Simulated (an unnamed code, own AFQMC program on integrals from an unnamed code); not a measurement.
# TiC (singlet): quantum Monte Carlo beside coupled cluster at distance Ti1–C2 = 3.497 Å, def2-SVP

How near does AFQMC come to the top of the ladder for TiC (singlet)?

Program: unnamed code, Gaussian basis, and an in-house AFQMC program on its integrals; all values are calculated. Level of theory: def2-SVP, frozen cores. These are calculated values, not measurements.

The runs, in order: PBE (unrestricted); r2SCAN (unrestricted); PBE0 (unrestricted); B3LYP (unrestricted); wB97M-V (unrestricted); B2PLYP (unrestricted); CCSD(T) on RHF; Phaseless AFQMC, CISD trial on RHF; UHF; CCSD(T) on UHF; CCSDT(Q) on UHF; Phaseless AFQMC, CISD trial on UHF.

9 further runs of the same task are left out: 9 that didn't finish.

**1. The system**

The geometry derives from a PBE0/def2-TZVP stationary point (not a proven minimum). One bond is set to the value named and the two fragments are kept rigid.

2 atoms, charge 0, spin multiplicity 1.

Atoms are counted from 1 here; the program's logs count them from 0.

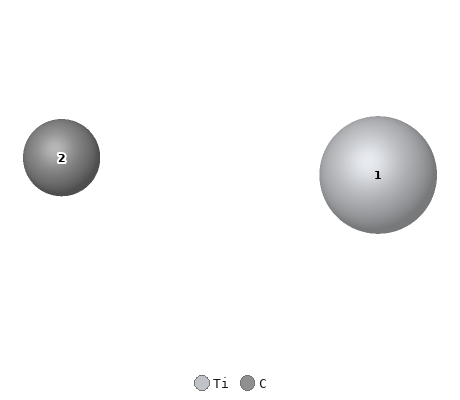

The structure; titanium light grey, carbon grey; atoms are numbered from 1 in the order of the file.

**2. PBE (unrestricted)**

Input file in.yaml:

```yaml
crystal:
  periodic: [false, false, false]
  atoms:
    - {symbol: Ti, position_ang: [0.000000, 0.000000, 0.000000]}
    - {symbol: C, position_ang: [0.000000, 0.000000, 3.497000]}
basis:
  gaussian: {orbitals: def2-SVP}
magnetization: {spin_polarized: true, initial_magnetization: 0}
hamiltonian: {xc: {name: PBE}}
output: {orbitals: {seedname: orbitals}}
```

The run is started by

```sh
$ dft run in.yaml --threads 1 --pin off --events-out ev --progress --plain --max-ram 1382MiB
```

The log of the run, shortened:

```text
Functional definition: PBE
  name "PBE"
  cite "Perdew, Burke & Ernzerhof, Phys. Rev. Lett. 77, 3865 (1996) doi:10.1103/PhysRevLett.77.3865"
  parent pbe
[...]
538 factors; their error is unknown
[...]
mean field -24130.44518791 eV, -886.7775044524 hartree, gradient 4.8e-6 eV, S^2 2.660239; 34 other end points of the search recorded, 0 dependent functions left out
reference -24130.44522704 eV, -886.7775058907 hartree; 14, 14 occupied and 31, 31 virtual orbitals, 538 factors
Total energy: -24130.44522704 eV, -886.7775058907 hartree
```

Wall time 29 s (1 thread of Intel Xeon 6975P-C (Granite Rapids), shared host).

From the report: ⟨S²⟩ of the determinant 2.660 (pure singlet: 0.00). The determinant is far from a pure spin state, so its energy mixes those of several spin states (harmless only where they are near-degenerate, as at dissociation).

**3. r2SCAN (unrestricted)**

in.yaml, as its differences from that of step 2:

```diff
@@ -8,3 +8,2 @@
 magnetization: {spin_polarized: true, initial_magnetization: 0}
-hamiltonian: {xc: {name: PBE}}
-output: {orbitals: {seedname: orbitals}}
+hamiltonian: {xc: {name: r2SCAN}}
```

The command is unchanged.

The log of the run, shortened:

```text
Functional definition: r2SCAN
  name "r2SCAN"
  cite "Furness, Kaplan, Ning, Perdew & Sun, J. Phys. Chem. Lett. 11, 8208 (2020) doi:10.1021/acs.jpclett.0c02405"
  cite "Furness, Kaplan, Ning, Perdew & Sun, J. Phys. Chem. Lett. 11, 9248 (2020) doi:10.1021/acs.jpclett.0c03077"
  parent r2scan
[...]
538 factors; their error is unknown
[...]
mean field -24136.79728719 eV, -887.0109397954 hartree, gradient 1.8e-6 eV, S^2 2.767698; 22 other end points of the search recorded, 0 dependent functions left out
reference -24136.79730882 eV, -887.0109405904 hartree; 14, 14 occupied and 31, 31 virtual orbitals, 538 factors
Total energy: -24136.79730882 eV, -887.0109405904 hartree
```

Run time: 35 s. Hardware: 1 thread of Intel Xeon 6975P-C (Granite Rapids), shared host.

From the report: ⟨S²⟩ of the determinant 2.768 (pure singlet: 0.00). The determinant is far from a pure spin state, so its energy mixes those of several spin states (harmless only where they are near-degenerate, as at dissociation).

**4. PBE0 (unrestricted)**

in.yaml, as its differences from that of step 3:

```diff
@@ -8,2 +8,3 @@
 magnetization: {spin_polarized: true, initial_magnetization: 0}
-hamiltonian: {xc: {name: r2SCAN}}
+hamiltonian: {xc: {name: PBE0}}
+output: {orbitals: {seedname: orbitals}}
```

The command is unchanged.

The log of the run, shortened:

```text
Functional definition: PBE0
  name "PBE0"
  cite "Adamo & Barone, J. Chem. Phys. 110, 6158 (1999) doi:10.1063/1.478522"
  cite "Perdew, Burke & Ernzerhof, Phys. Rev. Lett. 77, 3865 (1996) doi:10.1103/PhysRevLett.77.3865"
  parent pbe
[...]
494 factors; integrals over basis functions are off by at most 3.0e-4 eV
[...]
mean field -24131.51135767 eV, -886.8166854686 hartree, gradient 6.6e-6 eV, S^2 2.511411; 29 other end points of the search recorded, 0 dependent functions left out
reference -24131.51138665 eV, -886.8166865334 hartree; 14, 14 occupied and 31, 31 virtual orbitals, 494 factors
Total energy: -24131.51138665 eV, -886.8166865334 hartree
```

It took 54 s on 1 thread of Intel Xeon 6975P-C (Granite Rapids), shared host.

From the report: ⟨S²⟩ of the determinant 2.511 (pure singlet: 0.00). The determinant is far from a pure spin state, so its energy mixes those of several spin states (harmless only where they are near-degenerate, as at dissociation).

**5. B3LYP (unrestricted)**

in.yaml, as its differences from that of step 4:

```diff
@@ -8,3 +8,2 @@
 magnetization: {spin_polarized: true, initial_magnetization: 0}
-hamiltonian: {xc: {name: PBE0}}
-output: {orbitals: {seedname: orbitals}}
+hamiltonian: {xc: {name: B3LYP}}
```

The command is unchanged.

The log of the run, shortened:

```text
Functional definition: B3LYP
  name "B3LYP"
  cite "Stephens, Devlin, Chabalowski & Frisch, J. Phys. Chem. 98, 11623 (1994) doi:10.1021/j100096a001"
  cite "Becke, Phys. Rev. A 38, 3098 (1988) doi:10.1103/PhysRevA.38.3098"
  cite "Lee, Yang & Parr, Phys. Rev. B 37, 785 (1988) doi:10.1103/PhysRevB.37.785"
  cite "Vosko, Wilk & Nusair, Can. J. Phys. 58, 1200 (1980) doi:10.1139/p80-159"
[...]
494 factors; integrals over basis functions are off by at most 3.0e-4 eV
[...]
mean field -24138.90037819 eV, -887.0882269642 hartree, gradient 2.2e-6 eV, S^2 2.393699; 29 other end points of the search recorded, 0 dependent functions left out
reference -24138.90057743 eV, -887.0882342861 hartree; 14, 14 occupied and 31, 31 virtual orbitals, 494 factors
Total energy: -24138.90057743 eV, -887.0882342861 hartree
```

Run time: 40 s. Hardware: 1 thread of Intel Xeon 6975P-C (Granite Rapids), shared host.

From the report: ⟨S²⟩ of the determinant 2.394 (pure singlet: 0.00). The determinant is far from a pure spin state, so its energy mixes those of several spin states (harmless only where they are near-degenerate, as at dissociation).

**6. wB97M-V (unrestricted)**

in.yaml, as its differences from that of step 5:

```diff
@@ -8,2 +8,3 @@
 magnetization: {spin_polarized: true, initial_magnetization: 0}
-hamiltonian: {xc: {name: B3LYP}}
+hamiltonian: {xc: {name: wB97M-V}}
+output: {orbitals: {seedname: orbitals}}
```

The command is unchanged.

The log of the run, shortened:

```text
Functional definition: wB97M-V
  name "wB97M-V"
  cite "Mardirossian & Head-Gordon, J. Chem. Phys. 144, 214110 (2016) doi:10.1063/1.4952647"
  cite "Becke, J. Chem. Phys. 107, 8554 (1997) doi:10.1063/1.475007"
  cite "Vydrov & Van Voorhis, J. Chem. Phys. 133, 244103 (2010) doi:10.1063/1.3521275"
  # Of w^i u^j: cxij and so on, Table III.
[...]
  gx(w, u) = 1 - cx + cx01*u + cx10*w
  gss(w, u) = css00 + css04*u^4 + css10*w + css20*w^2 + css43*w^4*u^3
  gos(w, u) = cos00 + cos10*w + (cos20 + cos21*u)*w^2 + (cos60 + cos61*u)*w^6
[...]
      + integral(e_c_pw_mod_opposite_spin*gos(b97_w_opposite, b97_u_opposite)) + vv10(b, c)
494 factors; integrals over basis functions are off by at most 3.0e-4 eV
96 factors; integrals over basis functions are off by at most 3.3e-4 eV
[...]
mean field -24136.46398106 eV, -886.9986910210 hartree, gradient 2.1e-6 eV, S^2 2.142547; 14 other end points of the search recorded, 0 dependent functions left out
reference -24136.46403007 eV, -886.9986928223 hartree; 14, 14 occupied and 31, 31 virtual orbitals, 494 factors
Total energy: -24136.46403007 eV, -886.9986928223 hartree
```

Wall time 3.9 min (1 thread of Intel Xeon 6975P-C (Granite Rapids), shared host); peak memory 0.27 GiB.

From the report: ⟨S²⟩ of the determinant 2.143 (pure singlet: 0.00). The determinant is far from a pure spin state, so its energy mixes those of several spin states (harmless only where they are near-degenerate, as at dissociation).

**7. B2PLYP (unrestricted)**

in.yaml, as its differences from that of step 6:

```diff
@@ -8,3 +8,3 @@
 magnetization: {spin_polarized: true, initial_magnetization: 0}
-hamiltonian: {xc: {name: wB97M-V}}
-output: {orbitals: {seedname: orbitals}}
+hamiltonian: {xc: {name: B2PLYP}}
+correlation: {electrons: outside_noble_gas}
```

Launched as before.

The log of the run, shortened:

```text
Functional definition: B2PLYP
  name "B2PLYP"
  cite "Grimme, J. Chem. Phys. 124, 034108 (2006) doi:10.1063/1.2148954"
  cite "Becke, Phys. Rev. A 38, 3098 (1988) doi:10.1103/PhysRevA.38.3098"
  cite "Lee, Yang & Parr, Phys. Rev. B 37, 785 (1988) doi:10.1103/PhysRevB.37.785"
[...]
494 factors; integrals over basis functions are off by at most 3.0e-4 eV
[...]
mean field -24129.73564482 eV, -886.7514292248 hartree, gradient 2.6e-6 eV, S^2 2.243888; 19 other end points of the search recorded, 0 dependent functions left out
10 core orbitals not correlated: weight in the atoms' cores, before any rotation towards them, 1.000 or more for the frozen orbitals, at most 0.000 for the correlated occupied ones
reference -24129.73577258 eV, -886.7514339199 hartree; 4, 4 occupied and 31, 31 virtual orbitals, 494 factors
second order -2.92414013 eV of doubles, -0.00000000 eV of singles
Total energy: -24130.52529041 eV, -886.7804481652 hartree
```

Wall time 86 s (1 thread of Intel Xeon 6975P-C (Granite Rapids), shared host).

From the report: ⟨S²⟩ of the determinant 2.244 (pure singlet: 0.00). The determinant is far from a pure spin state, so its energy mixes those of several spin states (harmless only where they are near-degenerate, as at dissociation).

**8. CCSD(T) on RHF**

Input file in.yaml:

```yaml
crystal:
  periodic: [false, false, false]
  atoms:
    - {symbol: Ti, position_ang: [0.000000, 0.000000, 0.000000]}
    - {symbol: C, position_ang: [0.000000, 0.000000, 3.497000]}
basis:
  gaussian: {orbitals: def2-SVP}
magnetization: {spin_polarized: false}
correlation: {method: ccsd_t, electrons: outside_noble_gas, hamiltonian_folder: ham}
```

The command is unchanged.

The log of the run, shortened:

```text
Functional definition: HF
  name "HF"
  cite "Fock, Z. Phys. 61, 126 (1930) doi:10.1007/BF01340294"
  parent pbe
[...]
494 factors; integrals over basis functions are off by at most 3.0e-4 eV
[...]
mean field -24102.65134477 eV, -885.7560995564 hartree, gradient 2.3e-6 eV, S^2 0.000000; 27 other end points of the search recorded, 0 dependent functions left out; unrestricted orbitals would lower it
[...]
determinant -24102.65134477 eV, -885.7560995564 hartree, with singles and doubles -24107.14253186 eV, -885.9211476378 hartree
determinant -24102.64652027 eV, -885.7559222593 hartree, with singles and doubles -24107.13556918 eV, -885.9208917641 hartree
determinant -24102.63013580 eV, -885.7553201411 hartree, with singles and doubles -24107.18262110 eV, -885.9226208900 hartree
determinant -24102.63011471 eV, -885.7553193660 hartree, with singles and doubles -24107.09460918 eV, -885.9193865117 hartree
[...]
determinant -24094.99325406 eV, -885.4746699135 hartree, with singles and doubles -24105.74900564 eV, -885.8699364937 hartree
determinant -24094.99325406 eV, -885.4746699135 hartree, with singles and doubles -24110.33487779 eV, -886.0384641869 hartree
[...]
unrestricted determinant -24107.59493266 eV, -885.9377730605 hartree, S^2 2.4840
10 core orbitals not correlated: weight in the atoms' cores, before any rotation towards them, 1.000 or more for the frozen orbitals, at most 0.000 for the correlated occupied ones
reference -24102.65134477 eV, -885.7560995564 hartree; 4, 4 occupied and 31, 31 virtual orbitals, 494 factors
second order -2.88465664 eV of doubles, -0.00000000 eV of singles
cycle   1  -4.76399366 eV  change   -2.2e-6 eV  update   6.4e-6
[...]
cycle  13  -4.76397024 eV  change    1.2e-6 eV  update   1.8e-6
perturbative correction -0.30363352 eV, -0.0111583261 hartree
WARN: the results are in doubt because among natural orbitals the method converges to other amplitudes
Total energy: -24107.71894853 eV, -885.9423305598 hartree
In doubt: among natural orbitals the method converges to other amplitudes
```

Wall time 26 s (1 thread of Intel Xeon 6975P-C (Granite Rapids), shared host).

From the report: correlation -5.0676 eV; T1 0.048; largest double amplitude 0.52. The program marks this result as in doubt; its last lines say why.

This run also writes the integrals to the folder ham.

[end of part 1 of 2]
